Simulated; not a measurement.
Molecular dynamics, with input and output: BSiH3BrClO (part 1 of 2)

BSiH3BrClO, computed with RKS BLYP/def2-SVP.

The geometry comes from this level: PBE0-D4/def2-TZVP. Figures and captions count atoms from 1; the log counts them from 0 in places.

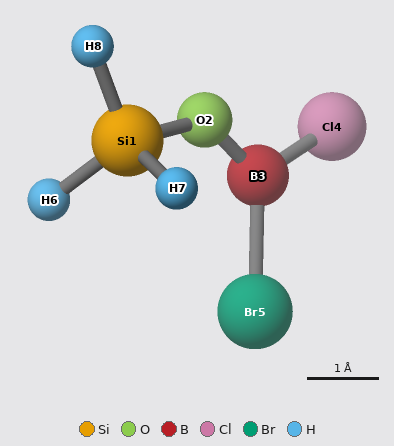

**Figure 1.** The structure as given in the input (ball-and-stick view, seen at a tilt; atoms are numbered from 1 in the order of the input).

Summary

| quantity | value |
| --- | --- |
| outcome | finished |
| mean temperature over the second half | 362 K |
| trajectory | 20 steps, 10 fs |
| ensemble | nvt_langevin |
| temperature in the input | 500 K |
| time step | 0.5 fs |
| potential energy (last step) | −93205.6830 eV |
| SCF solution under orbital rotations (last step) | stable |
| largest force (length of the vector) (last step) | 0.929 eV/Å |
| dipole moment (last step) | 1.64 D |
| hardware | 4 threads of Arm Neoverse V1, 23 GiB of memory available, shared host |
| wall time | 26 s (CPU time 97 s) |
| peak memory | 0.16 GiB |

Remarks

So short a trajectory is not equilibrated. The logged temperature at the start can lie below the typed one, since it is counted over all degrees of freedom.

Input file
```yaml
crystal:
  periodic: [false, false, false]
  atoms:
    - {symbol: Si, position_ang: [-0.995056, -0.649962, -0.448843]}
    - {symbol: O, position_ang: [-0.137054, 0.231607, 0.680382]}
    - {symbol: B, position_ang: [1.076041, 0.775107, 0.691539]}
    - {symbol: Cl, position_ang: [1.640642, 1.646892, 2.097235]}
    - {symbol: Br, position_ang: [2.246416, 0.619549, -0.837781]}
    - {symbol: H, position_ang: [-1.171081, 0.161276, -1.675034]}
    - {symbol: H, position_ang: [-0.267304, -1.904648, -0.747005]}
    - {symbol: H, position_ang: [-2.300505, -0.936820, 0.183707]}
basis:
  gaussian: {orbitals: def2-SVP}
hamiltonian: {xc: {name: BLYP}}
md: {timestep: 0.5 fs, n_steps: 20, ensemble: nvt_langevin, temperature: 500, initial_velocities: maxwell_boltzmann, friction: 0.01, seed: 519}
```

Launch command:
```bash
dft run in.yaml --threads 4 --pin off --events-out ev --progress --plain --max-ram 10444MiB
```

What the program printed
```
Functional definition: BLYP
  name "BLYP"
  cite "Becke, Phys. Rev. A 38, 3098 (1988) doi:10.1103/PhysRevA.38.3098"
  cite "Lee, Yang & Parr, Phys. Rev. B 37, 785 (1988) doi:10.1103/PhysRevB.37.785"
  parameter beta = 0.0042
  parameter a = 0.04918
  parameter b = 0.132
  parameter c = 0.2533
  parameter d = 0.349
  exchange = b88_x(beta = beta)
  correlation = lyp_c(a = a, b = b, c = c, d = d)
1207 factors; their error is unknown
mean field evaluation 1: about -93200.0467 eV, gradient 5.6e1 eV
mean field evaluation 2: about -93167.5297 eV, gradient 1.4e2 eV
mean field evaluation 4: about -93205.7192 eV, gradient 5.8e0 eV
mean field evaluation 8: about -93205.6990 eV, gradient 1.2e-1 eV
mean field evaluation 16: about -93205.6990 eV, gradient 3.5e-5 eV
mean field -93205.69902425 eV, -3425.2462620494 hartree, gradient 3.5e-5 eV, S^2 0.000000; 0 other end points of the search recorded, 0 dependent functions left out
the calculation of the forces begins
reference -93205.69938144 eV, -3425.2462751759 hartree; 41, 41 occupied and 70, 70 virtual orbitals, 1207 factors
md step     0: t =     0.00 fs  T =   437.5 K  F+E_penalty+E_count = -93205.69902425 eV  E_kin = 0.452410 eV  (26 SCF iters)
these checks for a lower state are left out or cut short: starts, cluster_reference, orbital_swaps, neighbouring_geometries, increment
1207 factors; their error is unknown
mean field -93205.70243331 eV, -3425.2463873299 hartree, gradient 1.1e-5 eV, S^2 0.000000; 0 other end points of the search recorded, 0 dependent functions left out
[... from here on the field's lines of each further geometry are left out, up to the last ...]
md step     1: t =     0.50 fs  T =   453.8 K  F+E_penalty+E_count = -93205.70243331 eV  E_kin = 0.469293 eV  (28 SCF iters)
md step     2: t =     1.00 fs  T =   483.5 K  F+E_penalty+E_count = -93205.70355136 eV  E_kin = 0.499941 eV  (29 SCF iters)
md step     3: t =     1.50 fs  T =   471.3 K  F+E_penalty+E_count = -93205.70225399 eV  E_kin = 0.487370 eV  (30 SCF iters)
md step     4: t =     2.00 fs  T =   444.6 K  F+E_penalty+E_count = -93205.69900062 eV  E_kin = 0.459753 eV  (30 SCF iters)
md step     5: t =     2.50 fs  T =   444.3 K  F+E_penalty+E_count = -93205.69486376 eV  E_kin = 0.459466 eV  (30 SCF iters)
md step     6: t =     3.00 fs  T =   429.6 K  F+E_penalty+E_count = -93205.69064091 eV  E_kin = 0.444206 eV  (30 SCF iters)
md step     7: t =     3.50 fs  T =   445.2 K  F+E_penalty+E_count = -93205.68718811 eV  E_kin = 0.460380 eV  (30 SCF iters)
md step     8: t =     4.00 fs  T =   421.7 K  F+E_penalty+E_count = -93205.68437772 eV  E_kin = 0.436119 eV  (30 SCF iters)
md step     9: t =     4.50 fs  T =   390.5 K  F+E_penalty+E_count = -93205.68202472 eV  E_kin = 0.403773 eV  (29 SCF iters)
md step    10: t =     5.00 fs  T =   367.8 K  F+E_penalty+E_count = -93205.68029685 eV  E_kin = 0.380314 eV  (29 SCF iters)
md step    11: t =     5.50 fs  T =   367.4 K  F+E_penalty+E_count = -93205.67911844 eV  E_kin = 0.379921 eV  (29 SCF iters)
md step    12: t =     6.00 fs  T =   364.4 K  F+E_penalty+E_count = -93205.67853849 eV  E_kin = 0.376867 eV  (29 SCF iters)
md step    13: t =     6.50 fs  T =   375.7 K  F+E_penalty+E_count = -93205.67852519 eV  E_kin = 0.388469 eV  (29 SCF iters)
md step    14: t =     7.00 fs  T =   363.1 K  F+E_penalty+E_count = -93205.67905353 eV  E_kin = 0.375425 eV  (29 SCF iters)
md step    15: t =     7.50 fs  T =   341.2 K  F+E_penalty+E_count = -93205.67982646 eV  E_kin = 0.352875 eV  (30 SCF iters)
md step    16: t =     8.00 fs  T =   335.9 K  F+E_penalty+E_count = -93205.68039882 eV  E_kin = 0.347331 eV  (29 SCF iters)
md step    17: t =     8.50 fs  T =   339.2 K  F+E_penalty+E_count = -93205.68143596 eV  E_kin = 0.350760 eV  (26 SCF iters)
md step    18: t =     9.00 fs  T =   348.8 K  F+E_penalty+E_count = -93205.68294928 eV  E_kin = 0.360670 eV  (30 SCF iters)
md step    19: t =     9.50 fs  T =   390.4 K  F+E_penalty+E_count = -93205.68361063 eV  E_kin = 0.403752 eV  (29 SCF iters)
the calculation of the forces begins
reference -93205.68303943 eV, -3425.2456746180 hartree; 41, 41 occupied and 70, 70 virtual orbitals, 1207 factors
1207 factors; their error is unknown
mean field -93205.68268150 eV, -3425.2456614642 hartree, gradient 2.6e-5 eV, S^2 0.000000; 1 other end points of the search recorded, 0 dependent functions left out
the calculation of the forces begins
reference -93205.68303943 eV, -3425.2456746180 hartree; 41, 41 occupied and 70, 70 virtual orbitals, 1207 factors
md step    20: t =    10.00 fs  T =   389.0 K  F+E_penalty+E_count = -93205.68268150 eV  E_kin = 0.402248 eV  (27 SCF iters)
```

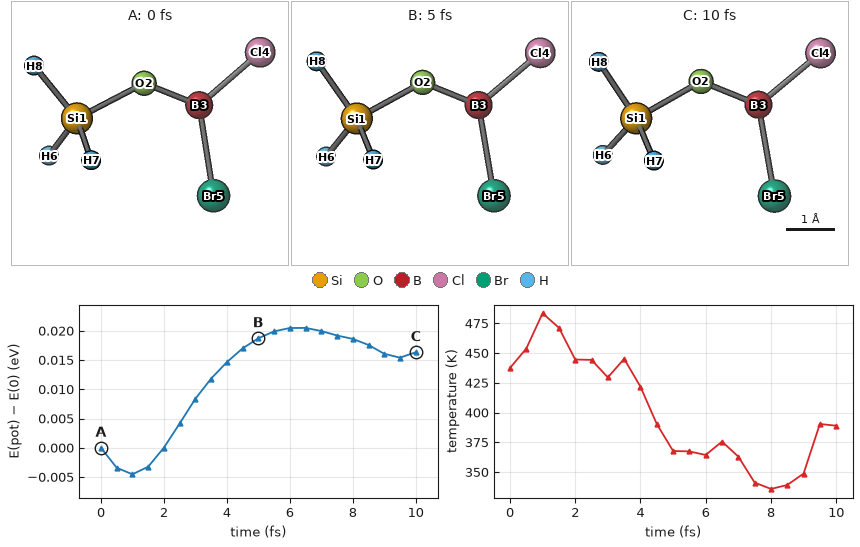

**Figure 2.** Frames of the molecular dynamics (ball-and-stick, seen at a tilt) above the curves, on which the letters mark them. The trajectory kept here has 21 frames over 10 fs. The temperature starts at 438 K, ranges from 336 to 483 K and averages 362 K over the second half. The potential energy ends 0.016 eV above its first value. After an unweighted best fit of the last frame on the first, the root-mean-square displacement is 0.08 Å, and O2 has moved furthest (0.13 Å).

```
Total energy: -93205.68303943 eV, -3425.2456746180 hartree
Atom 0 at    -1.016202    -0.653996    -0.494830 Å, force    -0.152093    -0.213845    -0.307371 eV/Å
Atom 1 at    -0.226810     0.333992     0.634260 Å, force     0.898256     0.172656     0.162498 eV/Å
Atom 2 at     1.049417     0.777616     0.689802 Å, force    -0.457424    -0.051746    -0.351099 eV/Å
Atom 3 at     1.642472     1.575404     2.116828 Å, force     0.200122     0.353480     0.769795 eV/Å
Atom 4 at     2.276465     0.631146    -0.823087 Å, force     0.068052    -0.149371    -0.272268 eV/Å
Atom 5 at    -1.273823     0.133972    -1.742750 Å, force     0.039982    -0.107802    -0.024293 eV/Å
Atom 6 at    -0.232566    -1.922055    -0.774341 Å, force    -0.190375     0.309364     0.072592 eV/Å
Atom 7 at    -2.271620    -0.902569     0.235875 Å, force    -0.406519    -0.312736    -0.049854 eV/Å
Dipole moment:    -0.225770    -0.202098    -0.156837 e Å
```

Trajectory as extended XYZ (Å, eV, eV/Å), 21 frames, from step=0 to step=20
```
8
Properties=species:S:1:pos:R:3:forces:R:3 step=0 time_fs=0.0 energy=-93205.69902 temperature=437.5
Si   -0.9951   -0.6500   -0.4488   -0.5404  -0.4964  -0.5776
O    -0.1371    0.2316    0.6804   -0.1074   0.2583   0.6896
B     1.0760    0.7751    0.6915    0.2695   0.1368   0.0352
Cl    1.6406    1.6469    2.0972    0.1962   0.3452   0.5849
Br    2.2464    0.6195   -0.8378    0.4008  -0.0493  -0.5119
H    -1.1711    0.1613   -1.6750   -0.0679   0.1263  -0.2372
H    -0.2673   -1.9046   -0.7470    0.0971  -0.2503  -0.0686
H    -2.3005   -0.9368    0.1837   -0.2480  -0.0707   0.0856
8
Properties=species:S:1:pos:R:3:forces:R:3 step=1 time_fs=0.5 energy=-93205.70243 temperature=453.8
Si   -0.9950   -0.6504   -0.4514   -0.6600  -0.4778  -0.5705
O    -0.1414    0.2373    0.6774   -0.1083   0.2339   0.6671
B     1.0747    0.7731    0.6914    0.2862   0.1742   0.0367
Cl    1.6406    1.6431    2.0980    0.1948   0.3371   0.5882
Br    2.2476    0.6204   -0.8366    0.3943  -0.0610  -0.5104
H    -1.1739    0.1629   -1.6832   -0.0561   0.0546  -0.1476
H    -0.2639   -1.9072   -0.7439    0.0740  -0.2091  -0.0654
H    -2.3044   -0.9358    0.1924   -0.1249  -0.0519   0.0020
8
Properties=species:S:1:pos:R:3:forces:R:3 step=2 time_fs=1.0 energy=-93205.70355 temperature=483.5
Si   -0.9949   -0.6508   -0.4539   -0.7717  -0.4763  -0.5515
O    -0.1457    0.2432    0.6745   -0.1160   0.2030   0.6414
B     1.0734    0.7707    0.6912    0.3084   0.2170   0.0408
Cl    1.6406    1.6391    2.0988    0.1931   0.3277   0.5905
Br    2.2489    0.6213   -0.8355    0.3873  -0.0736  -0.5093
H    -1.1774    0.1647   -1.6903   -0.0440  -0.0086  -0.0720
H    -0.2597   -1.9102   -0.7415    0.0421  -0.1541  -0.0586
H    -2.3090   -0.9347    0.2006    0.0009  -0.0351  -0.0813
8
Properties=species:S:1:pos:R:3:forces:R:3 step=3 time_fs=1.5 energy=-93205.70225 temperature=471.3
Si   -0.9950   -0.6511   -0.4565   -0.8733  -0.4712  -0.5288
O    -0.1502    0.2493    0.6719   -0.1315   0.1640   0.6078
B     1.0718    0.7684    0.6907    0.3371   0.2634   0.0499
Cl    1.6406    1.6349    2.0995    0.1920   0.3183   0.5919
Br    2.2500    0.6223   -0.8344    0.3797  -0.0866  -0.5092
H    -1.1807    0.1663   -1.6973   -0.0331  -0.0676   0.0005
H    -0.2555   -1.9130   -0.7404    0.0081  -0.0976  -0.0481
H    -2.3136   -0.9325    0.2095    0.1210  -0.0227  -0.1640
8
Properties=species:S:1:pos:R:3:forces:R:3 step=4 time_fs=2.0 energy=-93205.69900 temperature=444.6
Si   -0.9951   -0.6514   -0.4589   -0.9511  -0.4451  -0.5221
O    -0.1545    0.2553    0.6696   -0.1504   0.1214   0.5692
B     1.0700    0.7665    0.6900    0.3682   0.3054   0.0616
Cl    1.6405    1.6307    2.1001    0.1918   0.3118   0.5947
Br    2.2511    0.6231   -0.8333    0.3726  -0.0985  -0.5111
H    -1.1832    0.1681   -1.7049   -0.0225  -0.1277   0.0777
H    -0.2529   -1.9156   -0.7405   -0.0180  -0.0502  -0.0371
H    -2.3166   -0.9292    0.2177    0.2094  -0.0172  -0.2329
8
Properties=species:S:1:pos:R:3:forces:R:3 step=5 time_fs=2.5 energy=-93205.69486 temperature=444.3
Si   -0.9954   -0.6513   -0.4615   -1.0046  -0.4230  -0.5280
O    -0.1590    0.2609    0.6674   -0.1458   0.0941   0.5356
B     1.0681    0.7653    0.6895    0.3802   0.3282   0.0620
Cl    1.6403    1.6264    2.1007    0.1931   0.3108   0.6044
Br    2.2521    0.6240   -0.8322    0.3627  -0.1085  -0.5103
H    -1.1853    0.1699   -1.7126   -0.0127  -0.1840   0.1521
H    -0.2519   -1.9188   -0.7405   -0.0395  -0.0033  -0.0278
H    -2.3178   -0.9263    0.2251    0.2666  -0.0144  -0.2881
```
